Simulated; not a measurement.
# Se_Br in SrBr₂ by PBEsol and r²SCAN

Se on a Br site (Se_Br) in SrBr₂ (Pnma), in a supercell of 72 atoms, run with PBEsol and with r²SCAN, both on PBEsol geometries, the first with 2 × 2 × 2 k-points, the second with 1 × 1 × 1 k-points. Chemical potentials are those of the pure elements in each functional. For Br that is the Br-rich limit. Other conditions shift all charge states alike, by an amount that depends on the compounds of Se too. Each panel has its own valence edge at zero. The table lists the levels that lie inside the gap in both.

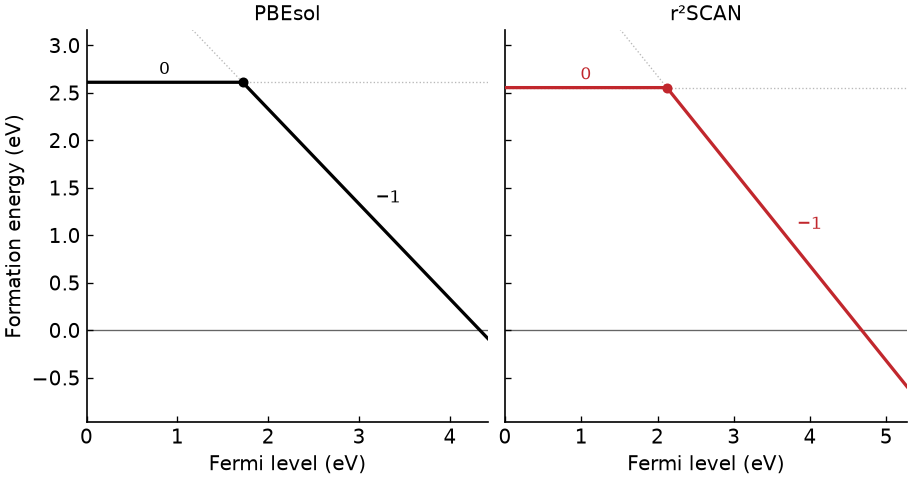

| level above the valence edge (eV) | PBEsol | r²SCAN |
| --- | --- | --- |
| ε(0/−1) | 1.72 | 2.12 |
| gap | 4.42 | 5.27 |

The gap opens from 4.42 eV in PBEsol to 5.27 eV in r²SCAN. Through the gap the lowest state goes 0 → −1 in both. ε(0/−1) moves up by 0.40 eV, counted from each one's valence edge. The k-points differ too, so differences of a tenth of an eV needn't come from the functional. Charge states from 0 to −1 were run. Where a line runs below zero the crystal would take up the defect until the Fermi level has moved. Dotted lines continue the other charge states. Whether SrBr₂ takes this structure at room conditions isn't tested here.

Values given without a source come from calculations.

Measured cost of this study's runs, whether or not they are used above, all on 4 threads of Arm Neoverse V1, shared host:

| run | level | formula | atoms | charge | k-mesh | cutoff | wall time |
| --- | --- | --- | --- | --- | --- | --- | --- |
| relaxation of atoms | PBEsol | Sr24SeBr47 | 72 | -1 | 1×1×1 | 420 eV | 3.5 min |
| relaxation of atoms | PBEsol, spin-polarised | Sr24SeBr47 | 72 | 0 | 1×1×1 | 420 eV | 7.8 min |
| relaxation of atoms and bands | PBEsol | SrBr2 | 12 | 0 | 1×3×2 | 420 eV | 1.7 min |
| SCF, from a saved state | PBEsol | Sr24SeBr47 | 72 | -1 | 2×2×2 | 420 eV | 8.4 min |
| SCF, from a saved state | PBEsol, spin-polarised | Sr24SeBr47 | 72 | 0 | 2×2×2 | 420 eV | 13 min |
| SCF and fields at the nuclei, from a saved state | PBEsol, spin-polarised | Sr24SeBr47 | 72 | 0 | 2×2×2 | 420 eV | 13 min |
| SCF and bands | PBEsol | SrBr2 | 12 | 0 | 2×6×4 | 420 eV | 46 s |
| place-levels (post-processing) | PBEsol | Sr24SeBr47 | 72 | 0 | – | – | 0.24 s |
| SCF | r2SCAN | Sr24SeBr47 | 72 | -1 | 1×1×1 | 500 eV | 2.5 min |
| SCF | r2SCAN, spin-polarised | Sr24SeBr47 | 72 | 0 | 1×1×1 | 500 eV | 7.4 min |
| SCF and bands | r2SCAN | SrBr2 | 12 | 0 | 1×3×2 | 500 eV | 3.7 min |
| place-levels (post-processing) | r2SCAN | Sr24SeBr47 | 72 | 0 | – | – | 0.17 s |

Each time is that of one step. Some steps read the files of earlier runs, which need not all be listed here.
